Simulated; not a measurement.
Single-point calculation, with input and output: NiO₂

NiO₂ (C2/m, 6 atoms in the cell), computed with DFT PBE+U, scalar-relativistic, plane waves, PAW, Ueff = 7.2 eV on Ni d, spin-polarised.

The structure derives from an entry of the Crystallography Open Database. It belongs to a series of runs on one base structure; here: antiferromagnetic, doubled cell, propagation vector (0, 1/2, 1/2). Figures and captions count atoms from 1; the log counts them from 0 in places.

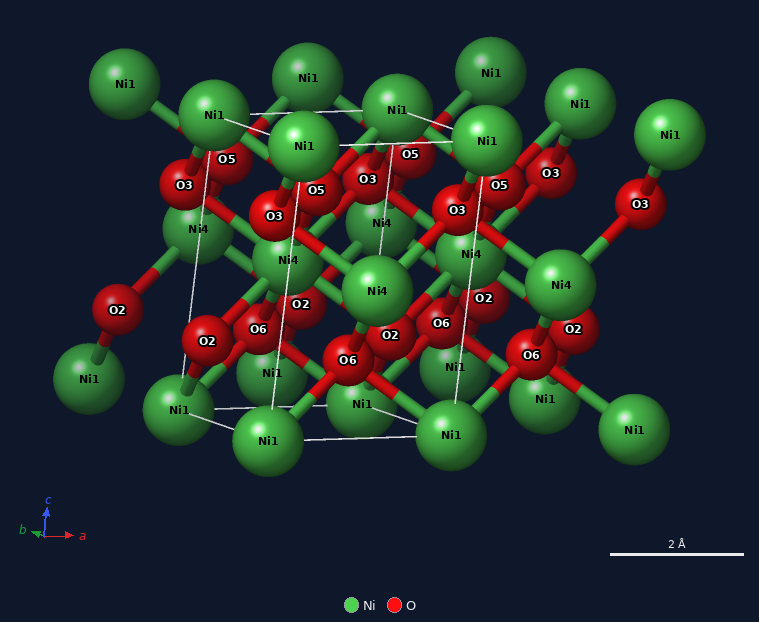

Fig. 1: The structure (ball-and-stick view of the reduced cell, repeated 2 × 2 × 1, seen slightly off an axis; atoms are numbered from 1 in the order of the input). Near neighbours in the crystal (not all of them lie inside the picture): Ni has 6 O at 1.92 Å; O has 3 Ni at 1.92 Å.

### Results in brief

```json
{"quantity": "outcome", "value": "converged"}
{"quantity": "space group (tolerance 0.01 Å)", "value": "C2/m (12)"}
{"quantity": "electrons treated", "value": "60"}
{"quantity": "free energy", "value": "−13935.9400 eV"}
{"quantity": "Fermi energy", "value": "7.329 eV"}
{"quantity": "gap on the k-point mesh", "value": "none (metallic)"}
{"quantity": "net moment of the cell", "value": "0.00 μB"}
{"quantity": "integrated absolute moment", "value": "2.93 μB"}
{"quantity": "pressure", "value": "−0.88 GPa"}
{"quantity": "largest force (length of the vector)", "value": "0.194 eV/Å"}
{"quantity": "hardware", "value": "4 threads of AMD EPYC (Zen 3), 32 GiB of memory available, shared host"}
{"quantity": "wall time", "value": "37 s (CPU time 2.4 min)"}
{"quantity": "peak memory", "value": "2.1 GiB"}
```

### Input file
```yaml
crystal:
  lattice:
    - [2.506137649, -1.4475670752, -0.0027667097]
    - [0.8485565746, 1.4475670752, 4.2775901359]
    - [-3.3151621488, 0.0, 8.5607136912]
  atoms:
    - { symbol: Ni, position: [1.0, 1.0, 1.0], spin: 4.0 }
    - { symbol: O, position: [0.7405084987, 0.7405084987, 0.7410543442] }
    - { symbol: O, position: [0.2594915013, 0.2594915013, 0.2589456558] }
    - { symbol: Ni, position: [1.0, 1.0, 0.5], spin: -4.0 }
    - { symbol: O, position: [0.7405084987, 0.7405084987, 0.2410543442] }
    - { symbol: O, position: [0.2594915013, 0.2594915013, 0.7589456558] }
basis:
  ecutwfc: 420
  ecutrho_ratio: 4
kpoints:
  mp_grid: { grid: [12, 12, 6] }
hamiltonian:
  xc: pbe
  hubbard: { sites: [{ species: Ni, l: d, u_eff: 7.2 }] }
scf:
  occupations: { method: gaussian, width: 0.05 }
  lower_state_search: "off"
output:
  forces: true
  stress: true
  eigenvalues: true
  populations: true
  hubbard: { sites: [{ species: Ni, l: d }] }
magnetization:
  spin_polarized: true
checkpoint:
  read: start.run
  write: ck
  compress: false
  write_wavefunctions: false
  write_every: 100000
```

Command:
```bash
dft run input.yaml --threads 4 --pin off --max-ram 9216MiB --backend cpu --events-out ev --progress --plain --runs-dir out
```

### The program's output
```
Ni: projections on atomic orbitals take those of the free atom [Ne] 3s2 3p6 3d8 4s2, of charge +0.00 (hamiltonian.pseudopotentials.projection_atoms); the dataset's partial waves leave at most 1.6e-6 of an orbital's norm unspanned inside its sphere
O: projections on atomic orbitals take those of the free atom [He] 2s2 2p4, of charge +0.00 (hamiltonian.pseudopotentials.projection_atoms); the dataset's partial waves leave at most 1.9e-8 of an orbital's norm unspanned inside its sphere
Engine: dft, x86_64-unknown-linux-gnu
Pseudopotentials: kind: paw
Pseudopotential: Ni, paw, valence charge 18, recommended cutoff 420 eV (normal), Ni.paw
Pseudopotential: O, paw, valence charge 6, recommended cutoff 420 eV (normal), O.paw
Functional definition: PBE
  parameter kappa = 0.804
  parameter beta = 0.06672455060314922
  exchange = pbe_x(kappa = kappa, mu = beta*pi^2/3)
  correlation = pbe_c(beta = beta)
Crystal: 6 atoms, lattice volume = 62.087 Å³
Basis set: ecut = 420 eV, 1207 PW (Γ), exchange–correlation on 40×64×128 points (8 copies of the dense FFT grid, shifted against one another)
Bands: 41, of which v1, the nominal top of the filled ones, is band 30 counted from 1 (29 counted from 0)
Symmetry: 2 space group operations
Space group: P-1 (ITA 2), of the structure as read, at distance tolerance 4.0e-5 Å
Magnetic group: BNS 2.7 (UNI 7), of the structure as read, at distance tolerance 4.0e-5 Å
k-points: 436 of 864
Non-local potential: Ni, projectors of the file, l = 0: 3, l = 1: 2, l = 2: 3, l = 3: 1
Non-local potential: O, projectors of the file, l = 0: 2, l = 1: 2, l = 2: 1
PAW form: soft (Blöchl's): semilocal exchange-correlation on the pseudo side does not see the compensation charge
PAW one-centre angular grid: Ni, 590 points (default); XC on 64 Gauss nodes
PAW one-centre angular grid: O, 110 points (default); XC on 64 Gauss nodes
Initial density: read from a saved state, or passed on in memory by an earlier SCF of this step, an earlier step, the calling program or the single point that the run made first
Stability of the state it starts from, as read at its close in the collinear treatment: not read negative (Ritz values of 1 − χ₀K, real part plus size of imaginary part, from 0.20 to 0.25, by its mixing steps under the symmetry group of the SCF that read it); its run was given moments
Starting moments: Σ|m| = 8 μB on 2 of 6 sites; this step starts from the density that it was given
Initial wavefunctions: pseudopotential atomic-orbital guess
Functional: x = pbe(κ = 0.804, μ = 0.2195149727645171), c = pbe(β = 0.06672455060314922)
the translation (0, 0, 0.5) carries every atom to within crystal.symmetry.tolerance of an atom of its element with the starting moment reversed, but both spin channels are solved: the run starts from a saved state that isn't shown to keep it, or this solve from the single point that its walk made first
iter 1 solved again at ethr=2.01e-7 eV; its pass at ethr=3.10e-3 eV (dr2=1.21e-4 eV) is discarded
SCF iter   1: F=—  HF=-13935.939951 eV  |F-HF|=—  |Δ(HF+E_count)|=         —  Δρ=4.32e-4 (↑4.32e-4 ↓4.32e-4)  dr2=1.06e-4  dr2_m=4.81e-5  M=0.000 μB ∫|m|=2.874 μB  β_m=0.30  ethr=2.01e-7  ⟨swp⟩=3.2  Hψ=230445  notcnv=0
preconditioner: auto → Resta (q_TF=auto, 2.713 Å⁻¹)  ε∞=5.0  [insulator: Δε(μ)=0.057 eV  Ē_g=15.597 eV  σ=0.050 eV  W_gap=0.56  n_scr=26 (ndim 8)  ℏωp=31.3 eV  f_vac=0.132  D(μ)=0.25/eV (n_scr^D=0)  ε∞_Penn≈5.0]
spin=Collinear: Resta preconditioning applied to the charge; magnetization (m = ρ↑ − ρ↓) channel mixes plain (no charge-response kernel on spin).
SCF iter   2: F=—  HF=-13935.939955 eV  |F-HF|=—  |Δ(HF+E_count)|=   3.45e-6  Δρ=2.96e-4 (↑2.96e-4 ↓2.96e-4)  dr2=2.74e-5  dr2_m=2.91e-5  M=0.000 μB ∫|m|=2.875 μB  β_m=0.39  ethr=1.77e-7  ⟨swp⟩=2.0  Hψ=50962  notcnv=0
SCF iter   3: F=—  HF=-13935.939955 eV  |F-HF|=—  |Δ(HF+E_count)|=   1.83e-7  Δρ=2.31e-4 (↑2.31e-4 ↓2.31e-4)  dr2=1.58e-5  dr2_m=2.04e-5  M=-0.000 μB ∫|m|=2.876 μB  β_m=0.33  ethr=4.56e-8  ⟨swp⟩=3.0  Hψ=62414  notcnv=0
SCF iter   4: F=—  HF=-13935.939963 eV  |F-HF|=—  |Δ(HF+E_count)|=   8.07e-6  Δρ=1.39e-4 (↑1.39e-4 ↓1.39e-4)  dr2=2.74e-6  dr2_m=9.29e-6  M=0.000 μB ∫|m|=2.879 μB  β_m=0.38  ethr=2.63e-8  ⟨swp⟩=2.3  Hψ=54910  notcnv=0
SCF iter   5: F=—  HF=-13935.939971 eV  |F-HF|=—  |Δ(HF+E_count)|=   8.36e-6  Δρ=9.12e-5 (↑9.12e-5 ↓9.11e-5)  dr2=8.26e-7  dr2_m=4.27e-6  M=-0.000 μB ∫|m|=2.882 μB  β_m=0.51  ethr=4.57e-9  ⟨swp⟩=2.0  Hψ=58574  notcnv=0
SCF iter   6: F=—  HF=-13935.939979 eV  |F-HF|=—  |Δ(HF+E_count)|=   7.76e-6  Δρ=3.23e-5 (↑3.22e-5 ↓3.23e-5)  dr2=1.56e-7  dr2_m=5.20e-7  M=0.000 μB ∫|m|=2.889 μB  β_m=0.82  ethr=1.38e-9  ⟨swp⟩=2.0  Hψ=61060  notcnv=0
SCF iter   7: F=—  HF=-13935.939980 eV  |F-HF|=—  |Δ(HF+E_count)|=   1.08e-6  Δρ=1.15e-5 (↑1.15e-5 ↓1.14e-5)  dr2=1.29e-7  dr2_m=3.00e-8  M=-0.000 μB ∫|m|=2.892 μB  β_m=0.91  ethr=1.67e-10  ⟨swp⟩=5.1  Hψ=147610  notcnv=0
SCF iter   8: F=-13935.939980 eV  HF=-13935.939980 eV  |F-HF|=1.71e-8  |Δ(HF+E_count)|=   3.19e-8  Δρ=4.58e-6 (↑4.58e-6 ↓4.46e-6)  dr2=2.61e-8  dr2_m=3.09e-9  M=-0.000 μB ∫|m|=2.892 μB  ethr=1.67e-10  ⟨swp⟩=2.6  Hψ=124407  notcnv=0
SCF 1 converged in 8 iterations: F = -13935.939980 eV  dr2 = 2.61e-8
  greatest PAW one-centre occupation: 1.000 electrons in one spin orbital (limit 2), on the Ni atom at site 0 (counted from 0), in its partial waves of l = 1
```

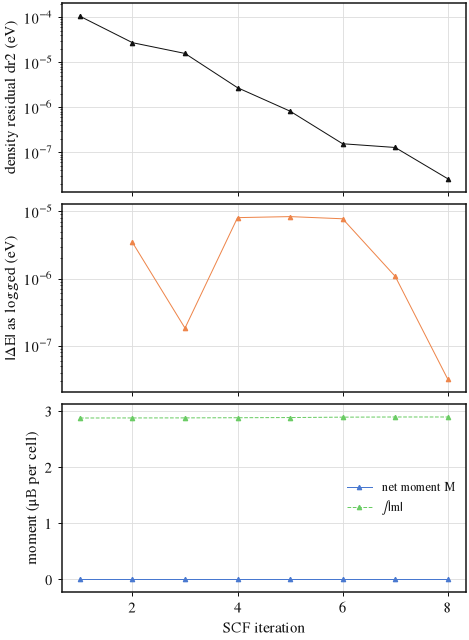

Fig. 2: Convergence of the self-consistent field: density residual dr2, size of the energy change and magnetic moment against the SCF iteration. The residual falls at every step. The net moment stays at 0.0 μB per cell.

```
SCF converged after 8 iterations
Magnetization: -0.0000 μB (30.0000 up, 30.0000 down)
Absolute magnetization: 2.9278 μB (∫|ρ↑−ρ↓|, with the PAW one-centre terms)
Spin contamination: 0.9045 ħ² per cell (⟨S²⟩ above its minimum at these occupations)
Per-site moments (μB) at R_I (Å): [(0.8642288716315581, 0.7932931712107343), (0.15147436069360004, 0.7932931712107343), (0.15147436069359996, 0.7932931712107345), (-0.8642298633118799, 0.7932931712107343), (-0.1514742622203954, 0.7932931712107343), (-0.15147426222039553, 0.7932931712107347)]
Free energy (F): -13935.939980 eV
Harris-Foulkes:  -13935.939980 eV  (|F-HF|=1.71e-8)
Internal energy: -13935.939659 eV  (E = F + TS)
E sigma→0 (E₀):  -13935.939820 eV
Entropy (-TS):   -0.000321 eV (-0.053 meV/atom)
Fermi energy:    7.329182 eV
--- Per-component energies (eV) ---
  E_band       = -1018.354805
  E_kinetic    = 1240.879133
  E_local      = -11188.731508  (includes V_loc(G=0)·N_el)
  E_nonlocal   = 1452.237756
  E_hartree    = 4635.990688
  E_xc         = -459.041834
  E_vxc        = -587.643311  (∫ρ·V_xc dr)
  E_hubbard    = 5.932621  (on-site DFT+U / exact-exchange correction)
  E_vhub       = -47.029532  (the Hubbard potential's part of the band-sum identity)
  E_paw        = -3873.521994  (= ΣΔE_a)
  E_vpaw       = -1160.074038  (= ΣTr[D̂ρ^β])
  E_aug_tail   = 0.010047  (compensation charges beyond the density's cutoff)
  E_ewald      = -5749.694568
  E_smearing   = -0.000321  (= −TS)
  E_closure    = -0.000000  (closes the sum)
  Σ components = -13935.939980   (vs F -13935.939980, Δ=0.00e0)
--- Forces (eV/Å), atoms counted from 1 ---
  atom   1  Ni     0.00000000     0.00000000     0.00000000
  atom   2  O     -0.01611546    -0.02462782    -0.19212594
  atom   3  O      0.01611546     0.02462782     0.19212594
  atom   4  Ni     0.00000000     0.00000000     0.00000000
  atom   5  O     -0.01610106    -0.02460286    -0.19215010
  atom   6  O      0.01610106     0.02460286     0.19215010
  max |Σ_I F_I| component: 0.00e0 eV/Å
--- Stress (GPa, compression-positive) ---
       -1.988909      -0.755722      -0.136952
       -0.755722      -2.947068      -0.194072
       -0.136951      -0.194071       2.303967
  P = ⅓ Tr σ = -0.8773 GPa (-8.773 kbar)
--- Band table (eV; the first three rows and the last of 872) ---
  k-point 0 ↑: bands = ["-96.7884", "-95.6286", "-57.2434", "-57.2386", "-56.9234", "-56.1094", "-56.0886", "-55.8122", "-11.6655", "-10.0108", "-9.7964", "-9.2546", "-0.0695", "0.4060", "0.9676", "1.1889", "1.7822", "2.2695", "2.6628", "2.7876", "2.9129", "3.9821", "4.2524", "4.7495", "5.3120", "5.4316", "6.0003", "6.5049", "6.5396", "7.2578", "8.4997", "8.6980", "10.4015", "10.6959", "14.8056", "18.1106", "19.1420", "19.3714", "22.0581", "23.5379", "23.7430"]
  k-point 1 ↑: bands = ["-96.7884", "-95.6286", "-57.2434", "-57.2386", "-56.9234", "-56.1095", "-56.0886", "-55.8122", "-11.5789", "-10.1949", "-9.7175", "-9.2723", "0.0818", "0.5073", "1.0151", "1.1470", "1.7952", "2.1303", "2.3933", "2.6611", "3.1753", "4.0991", "4.1639", "5.0354", "5.3125", "5.3587", "5.9846", "6.3701", "6.4860", "7.2525", "8.3982", "8.6527", "10.3033", "10.6720", "15.1761", "18.4295", "18.8815", "19.5344", "22.3428", "23.3498", "23.5694"]
  k-point 2 ↑: bands = ["-96.7883", "-95.6285", "-57.2433", "-57.2386", "-56.9234", "-56.1097", "-56.0886", "-55.8122", "-11.3336", "-10.5545", "-9.6329", "-9.3135", "0.4244", "0.7792", "1.0604", "1.1279", "1.7398", "1.8269", "2.1743", "2.4016", "3.4730", "3.9404", "4.5195", "5.0696", "5.3118", "5.4951", "5.8619", "6.2518", "6.3971", "7.2088", "8.1848", "8.5611", "10.1219", "10.6244", "16.0968", "18.2166", "19.1941", "19.8130", "22.8234", "22.9905", "23.2392"]
  k-point 435 ↓: bands = ["-96.7870", "-95.6269", "-57.2609", "-57.2412", "-56.9213", "-56.1125", "-56.1075", "-55.8097", "-10.2277", "-9.8990", "-9.7522", "-9.7289", "0.4120", "0.8139", "0.9484", "1.4411", "1.9490", "2.2204", "2.4491", "2.5856", "3.4702", "3.4927", "4.0167", "4.1574", "4.3876", "5.0280", "5.0400", "5.8656", "6.1375", "6.5318", "7.8670", "8.2128", "10.1389", "10.2574", "20.4997", "20.5212", "20.5361", "20.5492", "21.9095", "22.0220", "22.3182"]
Occupation matrices written to [file]
--- Löwdin populations: 6 sites ---
  site symbol       q [e]    m [muB]
     0     Ni     16.7366     0.8975
     1      O      6.5764     0.1743
     2      O      6.5764     0.1743
     3     Ni     16.7366    -0.8975
     4      O      6.5764    -0.1743
     5      O      6.5764    -0.1743
  spilling = 0.003689 (of n_electrons = 60.000000)
--- Occupation matrices: 2 shells (run DFT+U table (all-electron-ortho-atomic); ε = 5.16e-3) ---
  Ni0 d_3D: site group C2h (2/m); on the run's cell Ci (-1)
  Ni0 d_3D up     Tr n = 4.5389  λ = 0.768 0.783 0.993 0.998 0.998  [yz 0.42 Bg(0.74)/Ag(1.00) | xz 0.41 Ag(0.74)/Ag(1.00) | 3× z2 0.33 Ag(0.67)/Ag(1.00)]
  Ni0 d_3D dn     Tr n = 3.6409  λ = 0.319 0.343 0.989 0.992 0.997  [xz 0.46 Ag(0.74)/Ag(1.00) | yz 0.46 Bg(0.74)/Ag(1.00) | 3× z2 0.33 Ag(0.67)/Ag(1.00)]
  Ni3 d_3D: site group C2h (2/m); on the run's cell Ci (-1)
  Ni3 d_3D up     Tr n = 3.6409  λ = 0.319 0.343 0.989 0.992 0.997  [xz 0.46 Ag(0.74)/Ag(1.00) | yz 0.46 Bg(0.74)/Ag(1.00) | 3× z2 0.33 Ag(0.67)/Ag(1.00)]
  Ni3 d_3D dn     Tr n = 4.5389  λ = 0.768 0.783 0.993 0.998 0.998  [yz 0.42 Bg(0.74)/Ag(1.00) | xz 0.41 Ag(0.74)/Ag(1.00) | 3× z2 0.33 Ag(0.67)/Ag(1.00)]
  Tr n, λ and their labels are of the run-group-symmetrised matrices; stabiliser: 4 of 8 elements of G0×{1,Θ} (closed), max defect 8.6e-6 at τ = 1.1e-3
```

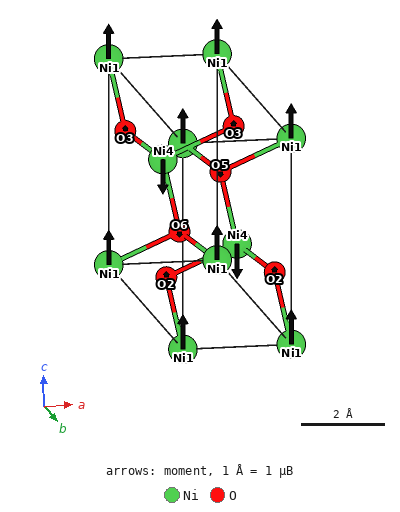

Fig. 3: Magnetic moments of the sites as black arrows (ball-and-stick view of the reduced cell, seen at an oblique angle; atoms are numbered from 1 in the order of the input); small moments hardly show. The run is collinear, so the axis drawn is arbitrary. Site moments: Ni4 (−0.86 μB); Ni1 (0.86 μB); O2, O3 (0.15 μB); O5, O6 (−0.15 μB). They are counted near the atoms and needn't add up to the moment of the cell.

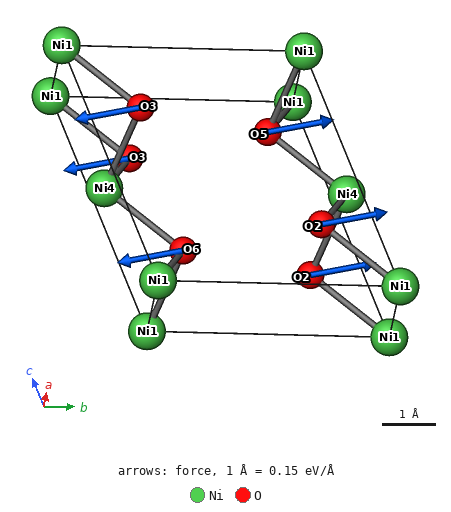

Fig. 4: Forces on the atoms as blue arrows (ball-and-stick view of the reduced cell, seen at an oblique angle; atoms are numbered from 1 in the order of the input). The largest act on all 4 O atoms (0.19 eV/Å). The geometry is not a stationary point of this energy.
